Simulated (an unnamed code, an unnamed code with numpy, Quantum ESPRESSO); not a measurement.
# Quantum ESPRESSO and the unnamed code on the carriers of CaS (Oldhamite), part 4 of 4

How far can the band-edge numbers of CaS (Oldhamite) be trusted? Compute them twice, with different programs.

Quantum ESPRESSO 7.5 and the unnamed code; DFT PBE, scalar-relativistic, plane waves, GBRV ultrasoft pseudopotentials (the session's first sound run).

So far, mean eps_inf: step 7 (zone-centre phonons and dielectric response, Quantum …) 5.03.

The database entry behind the starting cell differs from later determinations by our own check (0.1 to 0.3 % short, probably kX units), so it need not match the best structure at ambient conditions.

## Step 9: Bands over the whole zone, the unnamed code

This step: DFT PBE, scalar-relativistic, plane waves, PAW; PAW set soft_1 (unnamed code).

File input.yaml:

```yaml
crystal:
  lattice:
    - [0.0, 2.843, 2.843]
    - [2.843, 0.0, 2.843]
    - [2.843, 2.843, 0.0]
  atoms:
    - { symbol: Ca, position: [0.0, 0.0, 0.0] }
    - { symbol: S, position: [0.5, 0.5, 0.5] }
kpoints:
  mp_grid: { grid: [8, 8, 8] }
  band_path:
    path:
      - [[0.0, 0.0, 0.0], [0.5, 0.0, 0.5], [0.625, 0.25, 0.625]]
      - [[0.375, 0.375, 0.75], [0.0, 0.0, 0.0], [0.5, 0.5, 0.5], [0.5, 0.25, 0.75], [0.5, 0.0, 0.5]]
    npoints: 8
hamiltonian:
  xc: pbe
  pseudopotentials: { kind: paw, paw: { folder: soft_1 } }
scf:
  occupations: { method: gaussian, width: 0.01 }
  n_extra_bands: 8
output:
  eigenvalues: true
  boltztrap: { nscf_kmesh: [20, 20, 20] }
checkpoint:
  read: start.run
  write: ck
  compress: false
  write_wavefunctions: false
  write_every: 100000
```

The run is started by

```bash
$ dft run input.yaml --threads 4 --pin off --max-ram 9216MiB --backend cpu --events-out ev --progress --plain --runs-dir out
```

Numbers of over 12 decimals in the logs are rounded to 6 here.

The program printed:

```text
Warning: checkpoint.read: basis.xc_grid differs: saved 2, current 1 (points along each axis for each point of the dense box; where the key is left out runs that use forces, runs that use the stress, dielectric runs by a finite field, finite-displacement phonons, runs of phonons.displacement_patterns under a GGA or a meta-GGA, phonons by method: dfpt, dielectric runs by the response, runs on support functions, runs on [...]
[...]
--- Band table (eV; the first three rows and the last of 29) ---
  k-point 0: bands = [... 4 lower, -5.3027, 6.0331, 6.0331, 6.0331, 10.1956, 10.1956, 10.1956, 10.2166, ... 4 higher]
  k-point 1: bands = [... 4 lower, -5.1943, 5.3717, 5.8068, 5.8068, 10.1946, 10.4247, 10.4247, 10.9847, ... 4 higher]
  k-point 2: bands = [... 4 lower, -4.9191, 4.2043, 5.3614, 5.3614, 10.3216, 11.0059, 11.0059, 12.2171, ... 4 higher]
  k-point 28: bands = [... 4 lower, -4.5580, 4.2447, 4.2447, 4.4779, 10.8618, 10.8618, 12.0387, 12.4723, ... 4 higher]
[key lines of the parts left out:]
SCF converged after 3 iterations
Free energy (F): -2723.262623 eV
Fermi energy:    7.208294 eV
```

Elapsed: 1.3 s, on 4 threads of Intel Xeon Platinum 8488C (Sapphire Rapids), shared host; peak memory 0.46 GiB; 4.4 s of CPU time.

Numbers from this step:

```
free energy                         : -2723.2626 eV
energy per atom                     : -1361.6313 eV
volume per atom                     : 22.98 Å³/atom
gap on the ground-state mesh        : 2.350 eV
direct gap on the ground-state mesh : 3.160 eV
```

The electronic bands at the labelled points (eV, zero at the Fermi level of the run; v1 is the highest filled band, c1 the lowest empty one):

```csv
point,v3,v2,v1,c1,c2,c3,c4
Γ,-1.18,-1.18,-1.18,2.99,2.99,2.99,3.01
X,-3.46,-1.99,-1.99,1.18,4.43,4.87,5.62
U,-3.22,-3.05,-2.20,2.50,5.14,5.26,5.27
jump to K,-3.22,-3.05,-2.20,2.50,5.14,5.26,5.27
Γ,-1.18,-1.18,-1.18,2.99,2.99,2.99,3.01
L,-4.28,-2.34,-2.34,4.05,4.90,5.03,5.03
W,-2.96,-2.96,-2.73,3.65,3.65,4.83,5.26
X,-3.46,-1.99,-1.99,1.18,4.43,4.87,5.62
```

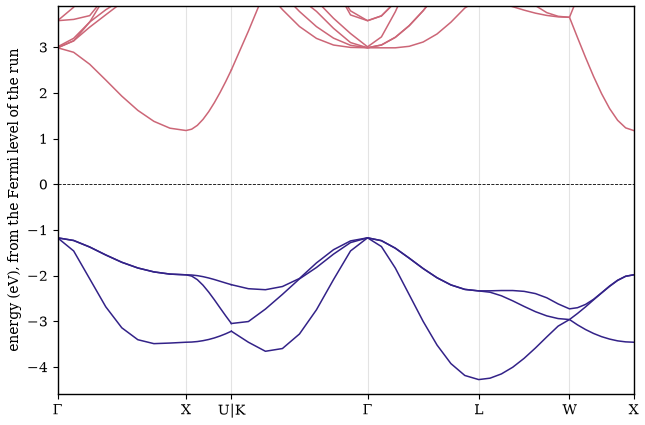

Electronic bands along the path; lines of filled and empty bands in two colours.

On this path the gap is indirect, 2.35 eV, with the valence top at Γ and the conduction bottom at X. The least direct gap is 3.16 eV.

## Step 10: Effective masses, the unnamed code

input.yaml, the sections that differ from step 9:

```yaml
kpoints:
  mp_grid: { grid: [8, 8, 8] }
output:
  eigenvalues: true
  eigenstates:
    kpoints:
      - [0.0, -0.5, -0.5]
      - [0.0, -0.49638018, -0.49638018]
      - [0.00361982, -0.5, -0.49638018]
      - [0.00361982, -0.49638018, -0.5]
      - [0.002559599, -0.497440401, -0.494880801]
      - [-0.002559599, -0.497440401, -0.5]
      - [0.002559599, -0.494880801, -0.497440401]
      - [-0.002559599, -0.5, -0.497440401]
      [... 98 more points cut here ...]
# crystal, hamiltonian, scf, checkpoint: as in step 9
```

The program printed:

```text
[...]
Crystal: 2 atoms, lattice volume = 45.958 Å³
Basis set: ecut = 420 eV, 893 PW (Γ)
Bands: 16, of which v1, the nominal top of the filled ones, is band 8 counted from 1 (7 counted from 0)
Symmetry: 48 space group operations
[...]
k-points: 29 of 512
[...]
--- Band table (eV; the first three rows and the last of 29) ---
  k-point 0: bands = [... 4 lower, -5.3027, 6.0331, 6.0331, 6.0331, 10.1956, 10.1956, 10.1956, 10.2166, ... 4 higher]
  k-point 1: bands = [... 4 lower, -5.1943, 5.3717, 5.8068, 5.8068, 10.1946, 10.4247, 10.4247, 10.9847, ... 4 higher]
  k-point 2: bands = [... 4 lower, -4.9191, 4.2043, 5.3614, 5.3614, 10.3216, 11.0059, 11.0059, 12.2171, ... 4 higher]
  k-point 28: bands = [... 4 lower, -4.5580, 4.2447, 4.2447, 4.4779, 10.8618, 10.8618, 12.0387, 12.4723, ... 4 higher]
[key lines of the parts left out:]
SCF converged after 3 iterations
Free energy (F): -2723.262623 eV
Fermi energy:    7.208294 eV
```

Elapsed: 0.71 s, on 4 threads; peak memory 0.42 GiB.

This step gave:

```
gap                             : 2.350 eV
least direct gap at the extrema : 3.160 eV
```

Principal masses from central differences at 0.008 and 0.03 1/Å; none where several bands meet, where no mass tensor could be fitted or where the gap at the point is too small for a parabola. Band extrema:

```csv
band,point,k1,k2,k3,valleys in the zone,degeneracy,E - E_VBM (eV),direct gap there (eV),m1 (m_e),m2 (m_e),m3 (m_e),DOS mass of one valley (m_e),conductivity mass (m_e),non-parabolicity (1/eV)
conduction,X,0,-0.5,-0.5,3,1,2.35,3.16,0.31,0.31,1.42,0.515,0.42,-
valence,Γ,0,0,0,1,3,0,4.162,-,-,-,-,-,-
```

Cartesian directions of the cell. Directional masses, by row:

```csv
band,point,branch from the edge,offset from the edge (eV),m along 100 (m_e),m along 010 (m_e),m along 001 (m_e),m along 110 (m_e),m along 101 (m_e),m along 011 (m_e),m along 111 (m_e)
conduction,X,1,0,1.42,0.31,0.31,0.509,0.509,0.31,0.42
valence,Γ,1,0,1.21,1.21,1.21,1.2,1.2,1.2,0.851
valence,Γ,2,0,1.21,1.21,1.21,0.742,0.742,0.742,0.851
valence,Γ,3,0,0.227,0.227,0.227,0.257,0.257,0.257,0.269
```

The refined gap is 2.350 eV, within a few meV of the value on the ground-state mesh. The valence top is threefold here, which spin–orbit coupling would split.

## Step 11: Transport from the interpolated bands, the unnamed code

This step: DFT PBE, scalar-relativistic, plane waves, PAW; PAW set soft_1 (unnamed code with numpy post-processing).

This step gave:

* hole density-of-states mass at 300 K: 1.68 m_e, all valleys
* electron density-of-states mass at 300 K: 1.07 m_e, all valleys; rough where light
* gap used: 2.350 eV

Mean of the diagonal. Table of Seebeck coefficient by n-type doping:

```csv
n-type doping (cm^-3),300 K (μV/K),600 K (μV/K),900 K (μV/K)
1.0e17,-702,-793,-846
1.0e18,-504,-594,-648
3.0e18,-409,-500,-553
1.0e19,-308,-397,-450
3.0e19,-219,-304,-356
1.0e20,-132,-207,-256
3.0e20,-71.3,-128,-171
1.0e21,-32.9,-65,-94.4
```

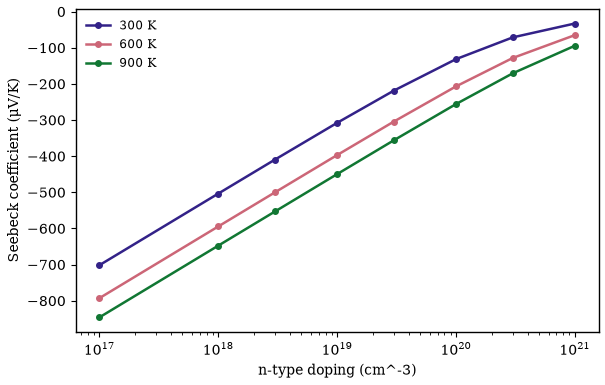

Seebeck coefficient against n-type doping.

Mean of the diagonal. The Seebeck coefficient by p-type doping:

```csv
p-type doping (cm^-3),300 K (μV/K),600 K (μV/K),900 K (μV/K)
1.0e17,762,855,911
1.0e18,564,656,713
3.0e18,470,562,618
1.0e19,367,458,515
3.0e19,275,365,420
1.0e20,181,264,319
3.0e20,107,179,230
1.0e21,53.2,102,144
```

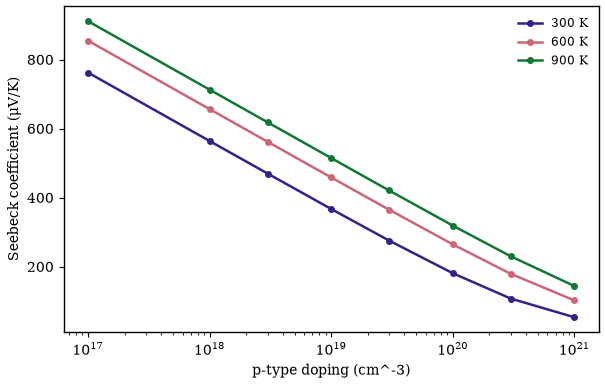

Seebeck coefficient, plotted against p-type doping.

Settings: bands on 20×20×20 points, 1607 star functions (5 a point), sums on 120×120×120; no shift of the gap.

The thermal density-of-states mass of electrons, 1.1 mₑ, agrees with 1.1 mₑ from the curvature and the valley count.

## Step 12: Deformation potentials, the unnamed code

Numbers from this step:

```
conduction volume potential             : 5.814 eV, from the deepest semicore band
valence volume potential                : 3.545 eV, from the deepest semicore band
C12                                     : 24.8 GPa
shear deformation potential b           : -0.253 eV (Bir-Pikus, valence band at Γ)
shear deformation potential d           : -2.97 eV (Bir-Pikus, valence band at Γ)
Ξu of the X valleys                     : 0.55 eV, Herring-Vogt Xi_u of that conduction valley
effective acoustic potentials           : 5.83, 5 eV, electrons and holes, as the scattering model takes them: the volume part, with a shear part where a uniaxial potential or b and d were obtained; below cubic symmetry the r.m.s. over the strain directions that were run, each counted once
volume deformation potential of the gap : 2.269 eV, dE_gap/dlnV
pressure coefficient of the gap         : -37.6 meV/GPa
```

Central differences at +-0.005; hydro per unit volume strain; trig: xy = yz = xz; mean over a degenerate set; potential at the nuclei: smooth potential under a Gaussian of 0.2 Å, mean over atoms; neither reference gives absolute potentials. Deformation, by row:

```csv
strain,band,point,kx (Å⁻¹),ky (Å⁻¹),kz (Å⁻¹),"dE/d(strain), from the electrostatic potential at the nuclei (eV)",the same from the deepest semicore band (eV),lowest branch less the mean (eV),highest branch less the mean (eV)
hydro,conduction,X,-1.105,0,0,4.161,5.814,-,-
hydro,valence,Γ,0,0,0,1.892,3.545,0,0
zz,conduction,X,-1.105,0,0,3.978,5.631,-,-
zz,conduction,X,0,0,-1.105,4.528,6.181,-,-
zz,valence,Γ,0,0,0,1.894,3.546,-0.507,0.253
trig,conduction,X,-1.105,0,0,-0.006,-0.005,-,-
trig,valence,Γ,0,0,0,0.001,0.002,-10.29,5.145
```

One per cent more volume, by uniform scaling, moves the gap of 2.35 eV by +23 meV.

## Step 13: Zone-centre phonons and dielectric response, the unnamed code

Phonons follow from the second derivative of the energy, found here by linear response.

This step: DFT PBE, scalar-relativistic, plane waves, PAW; PAW set soft_1 (unnamed code).

input.yaml, the sections that differ from step 10:

```yaml
scf:
  occupations: { method: fixed }
output:
  eigenvalues: true
phonons:
  method: dfpt
  dielectric: true
  rigid_motions: translations
# crystal, kpoints, hamiltonian: as in step 10
# checkpoint: removed
```

The program printed:

```text
[...]
Crystal: 2 atoms, lattice volume = 45.958 Å³
Basis set: ecut = 420 eV, 893 PW (Γ), exchange–correlation on 54×54×54 points (8 copies of the dense FFT grid, shifted against one another)
Bands: 12, of which v1, the nominal top of the filled ones, is band 8 counted from 1 (7 counted from 0)
Symmetry: 48 space group operations
k-points: 59 of 512 (irreducible under 8 space group operations, time reversal used)
[...]
optical modes at Γ + LO–TO along q̂ = [1.0000, 0.0000, 0.0000]:
      ω (cm⁻¹)  modes    IR ((D/Å)²/amu)
[...]
optical modes at Γ + LO–TO along q̂ = [0.0000, 1.0000, 0.0000]:
      ω (cm⁻¹)  modes    IR ((D/Å)²/amu)
        221.49      2            14.4486
        340.43      1             7.2243
  optical modes at Γ + LO–TO along q̂ = [0.0000, 0.0000, 1.0000]:
      ω (cm⁻¹)  modes    IR ((D/Å)²/amu)
        221.49      2            14.4486
        340.43      1             7.2243
[key lines of the parts left out:]
SCF converged after 9 iterations
Free energy (F): -2723.262600 eV
Fermi energy:    6.033094 eV
```

Wall time 5.8 s (4 threads); peak memory 0.55 GiB.

This step gave:

```yaml
vbm_k: 0, 0, 0
cbm_k: 0, -0.5, -0.5
gamma_frequencies: 0, 0, 0, 221.5, 221.5, 221.5 cm⁻¹ (negative: imaginary), no LO-TO term
point_group: m-3m
```

ε∞:

```
5.02 0.00 0.00
0.00 5.02 0.00
0.00 0.00 5.02
```

ε₀ (ions relaxed, fixed cell):

```
11.85  0.00  0.00
 0.00 11.85  0.00
 0.00  0.00 11.85
```

Born charge (rows field, columns displacement) (e), principal values of the symmetric part by kind of site:

```csv
atom,atoms with these values,low,middle,high,mean
Ca1,1,2.36,2.36,2.36,2.36
S2,1,-2.36,-2.36,-2.36,-2.36
```

In full for Ca1:

```
2.36 0.00 0.00
0.00 2.36 0.00
0.00 0.00 2.36
```

The ions raise the dielectric constant from 5.02 to 11.9, as means over the axes. At Γ itself the modes leave out the LO-TO term; with it the longitudinal polar modes lie above their transverse partners.

## Step 14: Summary of results

| Quantity | Value |
| --- | --- |
| gap | 2.35 (Quantum ESPRESSO), 2.35 (unnamed code) eV |
| electron conductivity mass | 0.42 (Quantum ESPRESSO), 0.42 (unnamed code) mₑ |
| Seebeck, n-type 1e19 cm⁻³, 300 K | -308 (Quantum ESPRESSO), -308 (unnamed code) µV/K |
| Seebeck, p-type 1e19 cm⁻³, 300 K | 367 (Quantum ESPRESSO), 367 (unnamed code) µV/K |
| volume deformation potential of the gap | 2.26 (Quantum ESPRESSO), 2.27 (unnamed code) eV |
| pressure coefficient of the gap | -37.4 (Quantum ESPRESSO), -37.6 (unnamed code) meV/GPa |
| bulk modulus | 60.3 (Quantum ESPRESSO), 60.3 (unnamed code) GPa |
| C44 | 33.8 (Quantum ESPRESSO), 33.8 (unnamed code) GPa |
| shear deformation potential b | -0.249 (Quantum ESPRESSO), -0.253 (unnamed code) eV |
| shear deformation potential d | -2.97 (Quantum ESPRESSO), -2.97 (unnamed code) eV |
| ε∞ | 5.03 (Quantum ESPRESSO), 5.02 (unnamed code) |
| static dielectric constant | 11.9 (Quantum ESPRESSO), 11.9 (unnamed code) |

**Reading.** The gaps differ by 5 meV. Among the quantities of the table that exceed 0.2 in their units, and the masses, the largest relative difference is in the shear deformation potential b (1.6 %), and the median over these 12 is 0.0 %. The programs use different potentials, which explains part of the differences. Potentials of a single edge depend on each program's reference level, so only differences of edges are ranked here. The runs shown took, of CPU time, 27 s in the unnamed code, on shared hosts. The strained runs behind the potentials are not shown. Semilocal functionals usually give gaps that are too small, and light masses that are too light along with them. Without spin–orbit coupling the valence top is threefold; the coupling would split off one band and change the heavy-hole masses.

[Launcher and loader lines and one remark on files are left out of these logs.]

[Logs are printed without paths, hosts, clocks, repeated set-up lines and the standing remarks that a program may print on its own settings, such as how far it seeks lower states.]

[Hosts, paths, dates, database ids (printed as entryN), source tags and the programs' standing remarks are cut or masked in the printed files.]
